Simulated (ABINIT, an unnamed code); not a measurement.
# Barium (Im-3m): electron-phonon coupling, part 3 of 6

Aim: phonons of metallic Barium (Im-3m) and how strongly they couple to the electrons.

ABINIT 10.8.3; DFT PBE, scalar-relativistic, plane waves, PseudoDojo norm-conserving pseudopotentials.

So far. Step 3 (Relaxation): The volume changes by +0.9 % in this run and stands +0.9 % from the first cell. The relaxed cell has a = 5.028 Å (conventional setting).

The database entry behind the starting cell differs from later determinations by our own check (0.1 to 0.3 % short, probably kX units), so it need not match the best structure at ambient conditions.

## 7. Dispersion

anaddb transforms the dynamical matrices to force constants and back along the path; points of the mesh come back as solved, but for the sum rule and, in polar crystals, the LO-TO term at Γ; the rest is interpolation.

The input, anaddb.abi:

```
ddb_filepath "all_DDB"
output_file "anaddb.abo"
outdata_prefix "anaddb"
ifcflag 1
ngqpt 4 4 4
nqshft 1
q1shft 0.0 0.0 0.0
asr 1
chneut 0
dipdip 0
dipquad 0
quadquad 0
enunit 0
eivec 0
nph1l 62
qph1l 
    0.0 0.0 0.0 1.0
    0.05 -0.05 0.05 1.0
    0.1 -0.1 0.1 1.0
    0.15 -0.15 0.15 1.0
    0.2 -0.2 0.2 1.0
    0.25 -0.25 0.25 1.0
    0.3 -0.3 0.3 1.0
    0.35 -0.35 0.35 1.0
    0.4 -0.4 0.4 1.0
    0.45 -0.45 0.45 1.0
    0.5 -0.5 0.5 1.0
    0.45 -0.45 0.5 1.0
    0.4 -0.4 0.5 1.0
    0.35 -0.35 0.5 1.0
    0.3 -0.3 0.5 1.0
    0.25 -0.25 0.5 1.0
    0.2 -0.2 0.5 1.0
    0.15 -0.15 0.5 1.0
    0.1 -0.1 0.5 1.0
    0.05 -0.05 0.5 1.0
    0.0 0.0 0.5 1.0
    0.0 0.0 0.45 1.0
    0.0 0.0 0.4 1.0
    0.0 0.0 0.35 1.0
    0.0 0.0 0.3 1.0
    0.0 0.0 0.25 1.0
    0.0 0.0 0.2 1.0
    0.0 0.0 0.15 1.0
    0.0 0.0 0.1 1.0
    0.0 0.0 0.05 1.0
    0.0 0.0 0.0 1.0
    0.025 0.025 0.025 1.0
    0.05 0.05 0.05 1.0
    0.075 0.075 0.075 1.0
    0.1 0.1 0.1 1.0
    0.125 0.125 0.125 1.0
    0.15 0.15 0.15 1.0
    0.175 0.175 0.175 1.0
    0.2 0.2 0.2 1.0
    0.225 0.225 0.225 1.0
    0.25 0.25 0.25 1.0
    0.275 0.175 0.275 1.0
    0.3 0.1 0.3 1.0
    0.325 0.025 0.325 1.0
    0.35 -0.05 0.35 1.0
    0.375 -0.125 0.375 1.0
    0.4 -0.2 0.4 1.0
    0.425 -0.275 0.425 1.0
    0.45 -0.35 0.45 1.0
    0.475 -0.425 0.475 1.0
    0.5 -0.5 0.5 1.0
    0.25 0.25 0.25 1.0
    0.225 0.225 0.275 1.0
    0.2 0.2 0.3 1.0
    0.175 0.175 0.325 1.0
    0.15 0.15 0.35 1.0
    0.125 0.125 0.375 1.0
    0.1 0.1 0.4 1.0
    0.075 0.075 0.425 1.0
    0.05 0.05 0.45 1.0
    0.025 0.025 0.475 1.0
    0.0 0.0 0.5 1.0
```

The input, mrgddb.in:

```
all_DDB
merged
8
dfpt_gammao_DDB
dfpt_qo_DS1_DDB
dfpt_qo_DS2_DDB
dfpt_qo_DS3_DDB
dfpt_qo_DS4_DDB
dfpt_qo_DS5_DDB
dfpt_qo_DS6_DDB
dfpt_qo_DS7_DDB
```

Launch:

```console
$ mrgddb < mrgddb.in > mrgddb.log
$ OMP_NUM_THREADS=1 anaddb anaddb.abi > anaddb.log
```

Numbers of over 12 decimals in the logs are rounded to 6 here.

anaddb.abo, the main output file:

```text
[banners, grids, parts of the stress and lines that vanish by symmetry left out]
-outvars_anaddb: echo values of input variables ----------------------

 Flags :
[...]
Phonon wavevector (reduced coordinates) :  0.00000  0.00000  0.00000
 Phonon energies in Hartree :
[...]
Phonon frequencies in cm-1    :
-  0.000000E+00  0.000000E+00  0.000000E+00
[...]
Phonon wavevector (reduced coordinates) :  0.05000 -0.05000  0.05000
 Phonon energies in Hartree :
[...]
Phonon frequencies in cm-1    :
-  1.076210E+01  1.076210E+01  1.206766E+01
[...]
Phonon wavevector (reduced coordinates) :  0.10000 -0.10000  0.10000
 Phonon energies in Hartree :
[...]
Phonon frequencies in cm-1    :
-  2.152820E+01  2.152820E+01  2.302036E+01
[...]
Phonon wavevector (reduced coordinates) :  0.15000 -0.15000  0.15000
 Phonon energies in Hartree :
[...]
Phonon frequencies in cm-1    :
-  3.203466E+01  3.203466E+01  3.223784E+01
  Phonon wavevector (reduced coordinates) :  0.20000 -0.20000  0.20000
 Phonon energies in Hartree :
[...]
Phonon frequencies in cm-1    :
-  3.988635E+01  4.180219E+01  4.180219E+01
  Phonon wavevector (reduced coordinates) :  0.25000 -0.25000  0.25000
 Phonon energies in Hartree :
[...]
Phonon frequencies in cm-1    :
-  4.678296E+01  5.043693E+01  5.043693E+01
  Phonon wavevector (reduced coordinates) :  0.30000 -0.30000  0.30000
 Phonon energies in Hartree :
[...]
Phonon frequencies in cm-1    :
-  5.375453E+01  5.784057E+01  5.784057E+01
  Phonon wavevector (reduced coordinates) :  0.35000 -0.35000  0.35000
 Phonon energies in Hartree :
[...]
Phonon frequencies in cm-1    :
-  6.089674E+01  6.409020E+01  6.409020E+01
  Phonon wavevector (reduced coordinates) :  0.40000 -0.40000  0.40000
 Phonon energies in Hartree :
[...]
Phonon frequencies in cm-1    :
-  6.739614E+01  6.910316E+01  6.910316E+01
  Phonon wavevector (reduced coordinates) :  0.45000 -0.45000  0.45000
 Phonon energies in Hartree :
[...]
Phonon frequencies in cm-1    :
-  7.200248E+01  7.246971E+01  7.246971E+01
  Phonon wavevector (reduced coordinates) :  0.50000 -0.50000  0.50000
 Phonon energies in Hartree :
[...]
Phonon frequencies in cm-1    :
-  7.367055E+01  7.367055E+01  7.367055E+01
  Phonon wavevector (reduced coordinates) :  0.45000 -0.45000  0.50000
 Phonon energies in Hartree :
[...]
Phonon frequencies in cm-1    :
-  7.225628E+01  7.306672E+01  7.363791E+01
  Phonon wavevector (reduced coordinates) :  0.40000 -0.40000  0.50000
 Phonon energies in Hartree :
[...]
Phonon frequencies in cm-1    :
-  6.817891E+01  7.134342E+01  7.356116E+01
  Phonon wavevector (reduced coordinates) :  0.35000 -0.35000  0.50000
 Phonon energies in Hartree :
[...]
Phonon frequencies in cm-1    :
-  6.191472E+01  6.874020E+01  7.348767E+01
[...]
Phonon wavevector (reduced coordinates) :  0.17500  0.17500  0.32500
 Phonon energies in Hartree :
[...]
Phonon frequencies in cm-1    :
-  4.600382E+01  5.560464E+01  6.400870E+01
  Phonon wavevector (reduced coordinates) :  0.15000  0.15000  0.35000
 Phonon energies in Hartree :
[...]
Phonon frequencies in cm-1    :
-  4.225112E+01  5.525018E+01  6.631763E+01
  Phonon wavevector (reduced coordinates) :  0.12500  0.12500  0.37500
 Phonon energies in Hartree :
[...]
Phonon frequencies in cm-1    :
-  3.829113E+01  5.469015E+01  6.836659E+01
  Phonon wavevector (reduced coordinates) :  0.10000  0.10000  0.40000
 Phonon energies in Hartree :
[...]
Phonon frequencies in cm-1    :
-  3.423035E+01  5.394909E+01  7.011133E+01
  Phonon wavevector (reduced coordinates) :  0.07500  0.07500  0.42500
 Phonon energies in Hartree :
[...]
Phonon frequencies in cm-1    :
-  3.028609E+01  5.311899E+01  7.151126E+01
  Phonon wavevector (reduced coordinates) :  0.05000  0.05000  0.45000
 Phonon energies in Hartree :
[...]
Phonon frequencies in cm-1    :
-  2.682555E+01  5.234620E+01  7.253383E+01
  Phonon wavevector (reduced coordinates) :  0.02500  0.02500  0.47500
 Phonon energies in Hartree :
[...]
Phonon frequencies in cm-1    :
-  2.437099E+01  5.179460E+01  7.315617E+01
  Phonon wavevector (reduced coordinates) :  0.00000  0.00000  0.50000
 Phonon energies in Hartree :
[...]
Phonon frequencies in cm-1    :
-  2.346906E+01  5.159418E+01  7.336504E+01
-
```

Numbers from this step:

```yaml
lowest_frequency_on_the_path: 0 cm⁻¹
```

Anaddb. Phonon branches along the path, in cm⁻¹:

| point | branch 1 | branch 2 | branch 3 |
| --- | --- | --- | --- |
| Γ | 0 | 0 | 0 |
| H | 74 | 74 | 74 |
| N | 24 | 52 | 73 |
| Γ | 0 | 0 | 0 |
| P | 56 | 56 | 56 |
| H | 74 | 74 | 74 |
| jump to P | 56 | 56 | 56 |
| N | 24 | 52 | 73 |

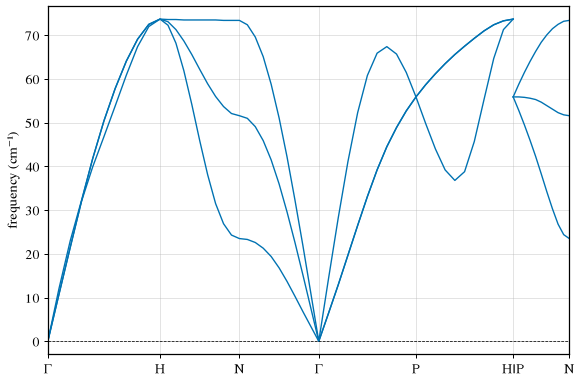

Phonon branches along the path.

All branches are real along the path.

## 8. Sums over the zone

Sums over the zone need many more wavevectors than were solved, so the interpolation is sampled on a dense mesh.

The input, anaddb.abi:

```
ddb_filepath "all_DDB"
output_file "anaddb.abo"
outdata_prefix "anaddb"
ifcflag 1
ngqpt 4 4 4
nqshft 1
q1shft 0.0 0.0 0.0
asr 1
chneut 0
dipdip 0
dipquad 0
quadquad 0
prtdos 2
ng2qpt 13 13 13
dosdeltae 4.5563e-06
ntemper 11
temperinc 100.0
tempermin 0.0
```

Launch:

```console
$ OMP_NUM_THREADS=1 anaddb anaddb.abi > anaddb.log
```

anaddb.abo, the main output file:

```text
[banners, grids, parts of the stress and lines that vanish by symmetry left out]
-outvars_anaddb: echo values of input variables ----------------------

 Flags :
     ifcflag         1
 Miscellaneous information :
         asr         1
      chneut         0
 Interatomic Force Constants Inputs :
      dipdip         0
     dipquad         0
    quadquad         0
      ifcana         0
      ifcout         0
 Description of grid 1 :
        brav         1
       ngqpt         4         4         4
      nqshft         1
      q1shft
                     0.00000000E+00  0.00000000E+00  0.00000000E+00
 Phonon DOS information :
   dosdeltae  4.55630000E-06
    dossmear  4.55633525E-06
 Description of grid 2 (Fourier interp. or BZ sampling):
      ng2qpt        13        13        13
      ngrids         4
      q2shft         0.00000000E+00  0.00000000E+00  0.00000000E+00

================================================================================

 read the DDB information and perform some checks

  ==== Info on the Cryst% object ====
 Real(R)+Recip(G) space primitive vectors, cartesian coordinates (Bohr,Bohr^-1):
 R(1)= -4.7508091  4.7508091  4.7508091  G(1)=  0.0000000  0.1052452  0.1052452
 R(2)=  4.7508091 -4.7508091  4.7508091  G(2)=  0.1052452  0.0000000  0.1052452
 R(3)=  4.7508091  4.7508091 -4.7508091  G(3)=  0.1052452  0.1052452  0.0000000
 Unit cell volume ucvol=  4.2890660E+02 bohr^3
 Angles (23,13,12)=  1.09471221E+02  1.09471221E+02  1.09471221E+02 degrees
 Time-reversal symmetry is present
 Reduced atomic positions [iatom, xred, symbol]:
    1)    0.0000000  0.0000000  0.0000000  Ba

 DDB file with 8 blocks has been read.

================================================================================

 Calculation of the interatomic forces

       Homogeneous q point set in the B.Z.
 Grid q points  :       64
  1)   0.00000000E+00  0.00000000E+00  0.00000000E+00
  2)   2.50000000E-01  0.00000000E+00  0.00000000E+00
  3)   5.00000000E-01  0.00000000E+00  0.00000000E+00
  4)  -2.50000000E-01  0.00000000E+00  0.00000000E+00
  5)   0.00000000E+00  2.50000000E-01  0.00000000E+00
  6)   2.50000000E-01  2.50000000E-01  0.00000000E+00
  7)   5.00000000E-01  2.50000000E-01  0.00000000E+00
  8)  -2.50000000E-01  2.50000000E-01  0.00000000E+00
  9)   0.00000000E+00  5.00000000E-01  0.00000000E+00
 10)   2.50000000E-01  5.00000000E-01  0.00000000E+00
 11)   5.00000000E-01  5.00000000E-01  0.00000000E+00
 12)  -2.50000000E-01  5.00000000E-01  0.00000000E+00
 13)   0.00000000E+00 -2.50000000E-01  0.00000000E+00
 14)   2.50000000E-01 -2.50000000E-01  0.00000000E+00
[...]
58)   2.50000000E-01  5.00000000E-01 -2.50000000E-01
 59)   5.00000000E-01  5.00000000E-01 -2.50000000E-01
 60)  -2.50000000E-01  5.00000000E-01 -2.50000000E-01
 61)   0.00000000E+00 -2.50000000E-01 -2.50000000E-01
 62)   2.50000000E-01 -2.50000000E-01 -2.50000000E-01
 63)   5.00000000E-01 -2.50000000E-01 -2.50000000E-01
 64)  -2.50000000E-01 -2.50000000E-01 -2.50000000E-01

 The interatomic forces have been obtained

================================================================================

 Calculation of phonon density of states

 Average speed of sound partial sums:     0.6980527447E-03 (at units)
-                                   =           1.5271 [km/s]

 Debye frequency from partial sums:     0.3607870873E-03 (Ha)
-                                 =     0.2373864997E+01 (THz)
-Debye temperature from partial sums:     0.1139275514E+03 (K)

 Average speed of sound:     0.5541861875E-03 (at units)
-                      =           1.2124 [km/s]

 Debye frequency from DOS:     0.2864299610E-03 (Ha)
-                        =     0.1884618609E+01 (THz)
-Debye temperature from DOS:     0.9044742803E+02 (K)

-
```

Read from the output:

| Quantity | Value |
| --- | --- |
| share of modes beyond 3i cm⁻¹ on the dense interpolated mesh | 0 |
| zero-point energy per atom | 9.16 meV |
| heat capacity at 300 K | 24.82 J/(mol atoms K) |
| vibrational entropy at 300 K | 62.61 J/(mol atoms K) |

The phonon density of states has structure finer than the step of the table below, so its rows give means over 5 cm⁻¹, whole bins alone (the curve runs from -30 to 104 cm⁻¹). Peaks (cm⁻¹: height): 36.0: 0.0591, 54.0: 0.0732, 71.0: 0.111.

Tetrahedra. Table of phonon density of states by wavenumber; means over each step:

| wavenumber (cm⁻¹) | phonon density of states (1/cm⁻¹/cell) |
| --- | --- |
| -5 | 0 |
| 0 | 3.0e-5 |
| 5 | 6.2e-4 |
| 10 | 0.00232 |
| 15 | 0.00730 |
| 20 | 0.0163 |
| 25 | 0.0369 |
| 30 | 0.0495 |
| 35 | 0.0562 |
| 40 | 0.0438 |
| 45 | 0.0415 |
| 50 | 0.0551 |
| 55 | 0.0663 |
| 60 | 0.0499 |
| 65 | 0.0651 |
| 70 | 0.0954 |
| 75 | 0.00425 |
| 80 | 0 |

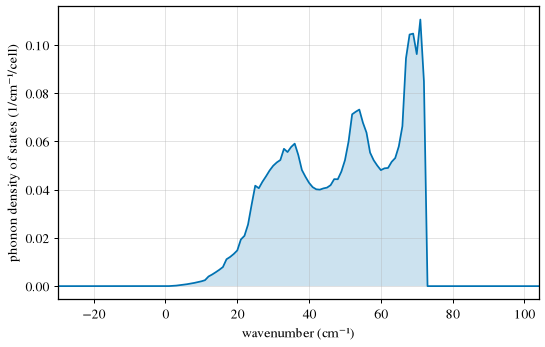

Phonon density of states, plotted against wavenumber.

Harmonic thermodynamic functions per atom, summed over the density of states scaled to three modes an atom; melting is ignored. Thermodynamic functions:

| T (K) | F_vib (meV/atom) | S (J/mol-atom/K) | C_V (J/mol-atom/K) |
| --- | --- | --- | --- |
| 0 | 9.16 | 0 | 0 |
| 50 | 4.84 | 20.01 | 20.92 |
| 100 | -9.98 | 35.71 | 23.83 |
| 200 | -56.68 | 52.58 | 24.66 |
| 300 | -116.7 | 62.61 | 24.82 |
| 400 | -185.5 | 69.76 | 24.87 |
| 500 | -260.8 | 75.31 | 24.9 |
| 600 | -341.2 | 79.85 | 24.91 |
| 700 | -426 | 83.69 | 24.92 |
| 800 | -514.5 | 87.02 | 24.93 |
| 900 | -606.3 | 89.95 | 24.93 |
| 1000 | -700.9 | 92.58 | 24.93 |

At 300 K the heat capacity has reached 99 % of the Dulong-Petit value.

## 9. Levels on a dense mesh

The coupling is a sum over pairs of states at the Fermi level and needs a much denser mesh than the density does.

The input, nscf.abi:

```
# bands on a dense mesh
iscf -2
getden_filepath "gso_DEN"
tolwfr 1.0d-16
nbdbuf 2
prtwf 1

# basis, mesh and filling
ecut 21.5
ngkpt 16 16 16
nshiftk 1
shiftk 0.0 0.0 0.0
istwfk *1
occopt 7
tsmear 0.01
nband 11
nstep 100
diemac 1000000.0
prtebands 0
prtgsr 0

# cell and atoms
acell 8.228642739 8.228642739 8.228642739
rprim 
    -0.5773502692 0.5773502692 0.5773502692
    0.5773502692 -0.5773502692 0.5773502692
    0.5773502692 0.5773502692 -0.5773502692
ntypat 1
znucl 56
natom 1
typat 1
xred 
    0.0 0.0 0.0
pp_dirpath "./pseudo"
pseudos "Ba.upf"
```

Launch:

```console
$ OMP_NUM_THREADS=1 mpirun -n 4 abinit nscf.abi > nscf.log
```

nscf.abo, the main output file:

```text
[banners, grids, parts of the stress and lines that vanish by symmetry left out]
- input  file    -> nscf.abi
- output file    -> nscf.abo
- root for input  files -> nscfi
[...]
Symmetries : space group Im -3 m (#229); Bravais cI (body-center cubic)
[...]
mpw =        2093          nfft =       46656          nkpt =         145
[...]
== DATASET  1 ==================================================================
[...]
cutoff_energies: {ecut:  21.5, pawecutdg:  -1.0, }
[...]
-outvars: echo values of variables after computation
            acell      8.2286427390E+00  8.2286427390E+00  8.2286427390E+00 Bohr
================================================================================
```

[end of part 3 of 6]

[Host names and launcher messages were left out of these logs when they were recorded.]

[Logs are printed without paths, hosts, clocks, repeated set-up lines and the standing remarks that a program may print on its own settings, such as how far it seeks lower states.]

[Hosts, paths, dates, database ids (printed as entryN), source tags and the programs' standing remarks are cut or masked in the printed files.]
